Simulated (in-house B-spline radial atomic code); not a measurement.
# Sn⁺: a fraction of an electron removed from 5p

How does the TPSSh energy of Sn⁺ change when part of an electron is removed from 5p?

Method: non-relativistic TPSSh, spin-polarised, spherical fractional occupations, point nucleus, basis-set limit. Code: in-house B-spline radial atomic code version 1.

## 1. The atom as given

| Item | Value |
| --- | --- |
| element | tin (Z = 50) |
| charge | +1 |
| electrons | 49 |
| configuration | [Kr] 4d10 5s2 5p1 |
| Hamiltonian | non-relativistic |
| nucleus | point |

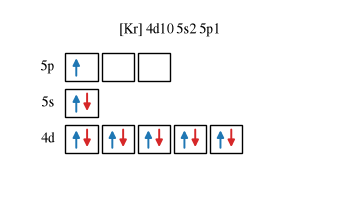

The shells outside the core, filled by Hund's rule for the drawing.

Where spins are not typed, each open shell is filled with up spins first.

## 2. The start, at fraction 0

Settings, as recorded:

```ini
Z = 50
electrons = 49.0
configuration = [Kr] 4d10 5s2 5p1
hamiltonian = nr
method = tpssh
spin_polarised = True
```

## 3. 0.06 electron removed from 5p

Settings, as recorded:

```ini
Z = 50
electrons = 48.94
configuration = [Kr] 4d10 5s2 5p0.94
hamiltonian = nr
method = tpssh
spin_polarised = True
```

## 4. 0.18 electron removed from 5p

Settings, as recorded:

```ini
Z = 50
electrons = 48.82
configuration = [Kr] 4d10 5s2 5p0.82
hamiltonian = nr
method = tpssh
spin_polarised = True
```

## 5. 0.37 electron removed from 5p

Settings, as recorded:

```ini
Z = 50
electrons = 48.63
configuration = [Kr] 4d10 5s2 5p0.63
hamiltonian = nr
method = tpssh
spin_polarised = True
```

## 6. 0.48 electron removed from 5p

Settings, as recorded:

```ini
Z = 50
electrons = 48.52
configuration = [Kr] 4d10 5s2 5p0.52
hamiltonian = nr
method = tpssh
spin_polarised = True
```

## 7. 0.5 electron removed from 5p

Settings, as recorded:

```ini
Z = 50
electrons = 48.5
configuration = [Kr] 4d10 5s2 5p0.5
hamiltonian = nr
method = tpssh
spin_polarised = True
```

## 8. 0.54 electron removed from 5p

Settings, as recorded:

```ini
Z = 50
electrons = 48.46
configuration = [Kr] 4d10 5s2 5p0.46
hamiltonian = nr
method = tpssh
spin_polarised = True
```

## 9. 0.69 electron removed from 5p

Settings, as recorded:

```ini
Z = 50
electrons = 48.31
configuration = [Kr] 4d10 5s2 5p0.31
hamiltonian = nr
method = tpssh
spin_polarised = True
```

## 10. 0.78 electron removed from 5p

Settings, as recorded:

```ini
Z = 50
electrons = 48.22
configuration = [Kr] 4d10 5s2 5p0.22
hamiltonian = nr
method = tpssh
spin_polarised = True
```

## 11. 0.99 electron removed from 5p

Settings, as recorded:

```ini
Z = 50
electrons = 48.01
configuration = [Kr] 4d10 5s2 5p0.01
hamiltonian = nr
method = tpssh
spin_polarised = True
```

## 12. 1 electron removed from 5p

Settings, as recorded:

```ini
Z = 50
electrons = 48.0
configuration = [Kr] 4d10 5s2
hamiltonian = nr
method = tpssh
spin_polarised = True
```

Before running: How does the energy change with the fraction, and which way and how far does it bend from the straight line between the ends?

As calculated:

| fraction | energy change (eV) | less the straight line (eV) | level 5p up (eV) | sum of <r²> (bohr²) |
| --- | --- | --- | --- | --- |
| 0 | 0.0000 | 0.0000 | -10.546 | 46.344 |
| 0.06 | 0.6444 | -0.1855 | -10.934 | 45.586 |
| 0.18 | 2.0032 | -0.4864 | -11.714 | 44.113 |
| 0.37 | 4.3471 | -0.7704 | -12.961 | 41.888 |
| 0.48 | 5.8128 | -0.8262 | -13.688 | 40.655 |
| 0.5 | 6.0878 | -0.8277 | -13.820 | 40.435 |
| 0.54 | 6.6459 | -0.8228 | -14.085 | 39.998 |
| 0.69 | 8.8335 | -0.7099 | -15.083 | 38.402 |
| 0.78 | 10.2180 | -0.5702 | -15.684 | 37.474 |
| 0.99 | 13.6598 | -0.0330 | -17.097 | 35.388 |
| 1 | 13.8311 | 0.0000 | empty | 35.292 |

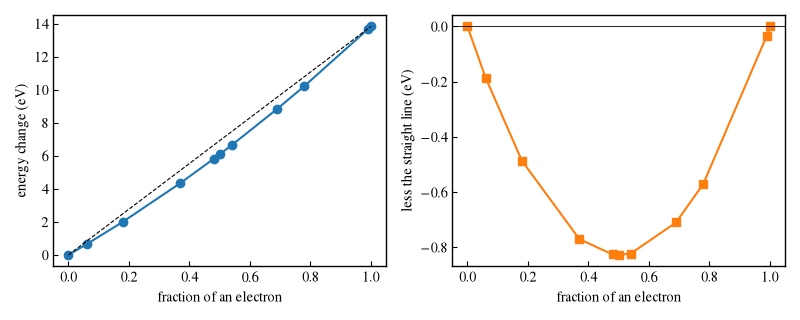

Energy against the fraction, with the straight line between the ends (left), and the difference from it (right).

What this shows: From fraction 0 to 1 the energy changes by 13.831 eV. It sags under the straight line by up to 0.83 eV (at 0.5); exact theory is straight between whole electron numbers, so this convex bend is an error (delocalisation) that favours fractional charges. Slater's transition state, the slope from the orbital energy at fraction 0.5 (Janak's theorem), gives 13.820 eV for the whole step. The tabulated ionisation energy is 14.6331 ± 9e-05 eV (measured; NIST Atomic Spectra Database), so the whole step is off by -0.80 eV, and minus the highest level at fraction 0 (10.546 eV) by -4.09 eV. These runs leave out relativity, which matters at this nuclear charge. Open shells are averaged (over orientations, and over spins where the run is restricted), while tables refer to the lowest levels. Here exact exchange is taken at spherical fractional occupations, which leaves self-interaction in open p, d and f shells; that spoils the energies somewhat, at whole numbers too.

**Sources of the measured values.**

From NIST Atomic Spectra Database: ionisation energy of Sn⁺ 14.6331 eV.

Timing: 11 timed runs behind this took 0.23 to 0.36 s of wall time each (median 0.27 s), on one thread (processor not recorded).
